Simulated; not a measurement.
**Energy of Sc2C along an even scaling of the cell**

System: Sc2C (3 atoms in the cell).
Method: Kohn-Sham DFT of a periodic cell, PBE, all-electron LAPW, scalar-relativistic, no spin polarisation.

The 7 runs differ only in the geometry, by an even scaling of the cell at fixed fractional positions. The structure derives from a Materials Project entry.

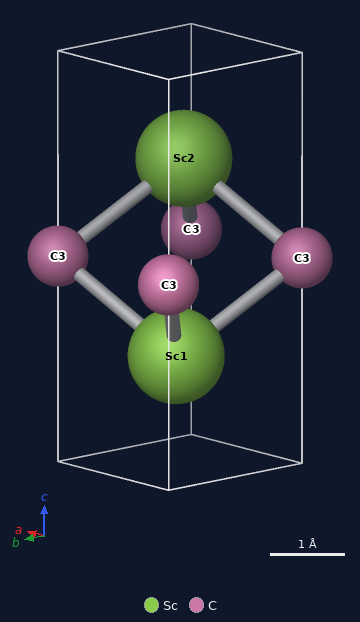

Figure 1. The structure of run 4 (ball-and-stick view of the cell of the calculation, seen at an oblique angle; atoms are numbered from 1 in the order of the input).

### Input of run 4
```yaml
crystal:
  lattice:
    - [3.3328371529, 0.0, 0.0]
    - [-1.6664185764, 2.8863216411, 0.0]
    - [0.0, 0.0, 5.64986816]
  atoms:
    - { symbol: Sc, position: [0.3333333333, 0.6666666667, 0.28243633] }
    - { symbol: Sc, position: [0.6666666667, 0.3333333333, 0.71756367] }
    - { symbol: C, position: [0.0, 0.0, 0.5] }
kpoints:
  mp_grid: { grid: [9, 9, 5] }
scf:
  occupations: { method: fermi_dirac, width: 0.05 }
hamiltonian:
  xc: pbe
  pseudopotentials: { kind: all_electron, lapw: { basis_error: 0.001 } }
output:
  forces: true
  stress: true
  eigenvalues: true
```

Command:
```bash
dft run input.yaml --threads 2 --pin off --max-ram 5120MiB --backend cpu --events-out ev --progress --plain --runs-dir out
```

Lattice vectors (Å) and fractional positions of run 4:
```
   3.332837    0.000000    0.000000
  -1.666419    2.886322    0.000000
   0.000000    0.000000    5.649868
Sc  0.333333  0.666667  0.282436
Sc  0.666667  0.333333  0.717564
C   0.000000  0.000000  0.500000
```

Run 2 differs from it as follows:
```diff
-    - [3.3328371529, 0.0, 0.0]
-    - [-1.6664185764, 2.8863216411, 0.0]
-    - [0.0, 0.0, 5.64986816]
+    - [3.2877932913, 0.0, 0.0]
+    - [-1.6438966456, 2.8473125127, 0.0]
+    - [0.0, 0.0, 5.5735092298]
```

### Results, with one run withheld

| run | volume per atom (Å³) | free energy per atom, from the lowest run given (meV) | pressure (GPa) |
| --- | --- | --- | --- |
| 1 | 17.030 | 19.92 | 6.68 |
| 2 | 17.392 | ? | ? |
| 3 | 17.754 | 1.34 | 1.69 |
| 4 | 18.117 | 0.00 | −0.47 |
| 5 | 18.479 | 3.32 | −2.43 |
| 6 | 18.841 | 10.86 | −4.21 |
| 7 | 19.204 | 22.25 | −5.83 |

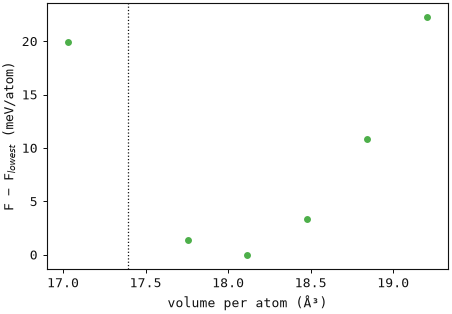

Figure 2. Free energy per atom of the runs given; the dotted line marks run 2.

Fit the runs given and predict run 2.

A cubic polynomial in V^(−2/3) (the Birch–Murnaghan form), fitted to the 6 runs given, misses them by under 0.01 meV per atom. With x = V^(−2/3) − 0.14445 Å⁻², it reads F = 0.45951 − 1207.1 x + 6.276e+05 x² − 2.8258e+05 x³ (meV per atom). At run 2 it gives 7.80 meV per atom, and the run itself gives 7.81. The slope of the fit gives a pressure −dF/dV of 4.07 GPa there, and the run prints 4.07 GPa. The fit has its minimum at 18.034 Å³ per atom, where V d²F/dV² gives 105 GPa. Cell shape and fractional positions are held, so this is the stiffness under even scaling; the relaxed bulk modulus wasn't computed.

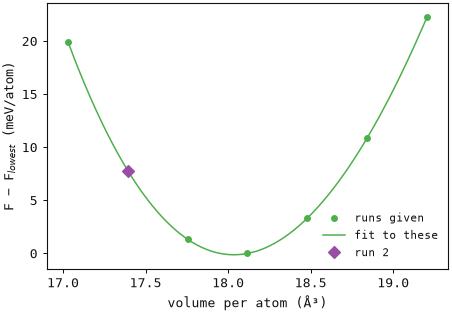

Figure 3. The fit and the withheld run.

### Output, shortened to warnings, some set-up lines, iterations and results (run 2)
```
Basis set: ecut = 279.9714105274039 eV, 549 PW (Γ), exchange–correlation at level 2
Symmetry: 12 space group operations
k-points: 50 of 405
Initial density: superposition of atomic densities (chi_scale 0.1, normalization cell, long waves kept (reshape's long-wave potential 0.10 eV rms))
[...]
SCF iter   1: F=—  HF=-42634.031817 eV  |F-HF|=—  |Δ(HF+E_count)|=         —  Δρ=1.10e-1  dr2=1.78e1  ethr=4.44e-2  ⟨swp⟩=2.0  Hψ=7401  notcnv=0
SCF iter   2: F=—  HF=-42629.971143 eV  |F-HF|=—  |Δ(HF+E_count)|=    4.06e0  Δρ=3.27e-2  dr2=3.04e0  ethr=4.44e-2  ⟨swp⟩=3.0  Hψ=3782  notcnv=0
SCF iter   3: F=—  HF=-42629.691767 eV  |F-HF|=—  |Δ(HF+E_count)|=   2.79e-1  Δρ=2.94e-2  dr2=2.24e0  ethr=7.60e-3  ⟨swp⟩=2.0  Hψ=3650  notcnv=0
SCF iter   4: F=—  HF=-42629.281122 eV  |F-HF|=—  |Δ(HF+E_count)|=   4.11e-1  Δρ=9.81e-3  dr2=6.02e-2  ethr=1.51e-4  ⟨swp⟩=2.0  Hψ=6479  notcnv=0
SCF iter   5: F=—  HF=-42629.253317 eV  |F-HF|=—  |Δ(HF+E_count)|=         —  Δρ=3.25e-3  dr2=6.39e-3  ethr=1.51e-4  ⟨swp⟩=3.0  Hψ=4080  notcnv=0
SCF iter   6: F=—  HF=-42629.253589 eV  |F-HF|=—  |Δ(HF+E_count)|=   2.72e-4  Δρ=9.01e-4  dr2=1.15e-3  ethr=1.60e-5  ⟨swp⟩=3.0  Hψ=3928  notcnv=0
SCF iter   7: F=—  HF=-42629.253462 eV  |F-HF|=—  |Δ(HF+E_count)|=   1.27e-4  Δρ=2.47e-4  dr2=4.67e-5  ethr=2.88e-6  ⟨swp⟩=3.0  Hψ=4008  notcnv=0
SCF iter   8: F=—  HF=-42629.253464 eV  |F-HF|=—  |Δ(HF+E_count)|=   2.09e-6  Δρ=1.14e-4  dr2=1.30e-5  ethr=1.17e-7  ⟨swp⟩=2.0  Hψ=3783  notcnv=0
SCF iter   9: F=—  HF=-42629.253461 eV  |F-HF|=—  |Δ(HF+E_count)|=   2.98e-6  Δρ=4.34e-5  dr2=2.13e-6  ethr=3.26e-8  ⟨swp⟩=2.5  Hψ=3807  notcnv=0
SCF iter  10: F=—  HF=-42629.253460 eV  |F-HF|=—  |Δ(HF+E_count)|=   5.84e-7  Δρ=1.62e-5  dr2=2.01e-7  ethr=5.32e-9  ⟨swp⟩=3.0  Hψ=3989  notcnv=0
SCF iter  11: F=-42629.253460 eV  HF=-42629.253460 eV  |F-HF|=2.51e-9  |Δ(HF+E_count)|=   2.58e-8  Δρ=2.68e-6  dr2=5.73e-9  ethr=5.02e-10  ⟨swp⟩=3.0  Hψ=3876  notcnv=0
SCF 1 converged in 11 iterations: F = -42629.253460 eV  dr2 = 5.73e-9
SCF converged after 11 iterations
Free energy (F): -42629.253460 eV
Harris-Foulkes:  -42629.253460 eV  (|F-HF|=2.51e-9)
Internal energy: -42629.229896 eV  (E = F + TS)
E sigma→0 (E₀):  -42629.241678 eV
Entropy (-TS):   -0.023565 eV (-7.855 meV/atom)
Fermi energy:    10.241918 eV
--- Per-component energies (eV) ---
  E_band       = -5262.091682
  E_kinetic    = 42991.516442
  E_xc         = -2275.774802
  E_electrostatic = -83344.971536  (all electrons and nuclei)
  E_smearing   = -0.023565  (= −TS)
  E_closure    = 0.000000  (closes the sum)
  E_atoms      = -42609.620411  (free atoms, spherical and without spin; not in F)
  Σ components = -42629.253460   (vs F -42629.253460, Δ=0.00e0)
  Basis errors (estimates in eV, not in F): energy 3.4e-4 per atom: plane waves 2.9e-4 (1.7e-4 summed), levels above the bands 3.0e-25, relativity 1.0e-8, radial functions 4.5e-5, core shells 5.6e-7; eigenvalues (radial functions only) 1.9e-6; not estimated: angular momenta, meshes, grids; target …
--- Forces (eV/Å), atoms counted from 1 ---
  atom   1  Sc    -0.00000000     0.00000000    -0.32474837
  atom   2  Sc     0.00000000    -0.00000000     0.32474837
  atom   3  C     -0.00000000     0.00000000     0.00000000
  max |Σ_I F_I| component: 1.85e-17 eV/Å
--- Stress (GPa, compression-positive) ---
        3.786259       0.000000       0.000000
       -0.000000       3.786259       0.000000
        0.000000       0.000000       4.629284
  P = ⅓ Tr σ = 4.0673 GPa (40.673 kbar)
```

Timing: 7 timed runs behind this (PBE single point; inputs of 3 atoms) needed 8.8 to 11 s of wall time each (median 9.7 s), on 2 threads of Intel Xeon Platinum 8375C (Ice Lake). The hosts were shared, so the times are rough. The program was a development build.
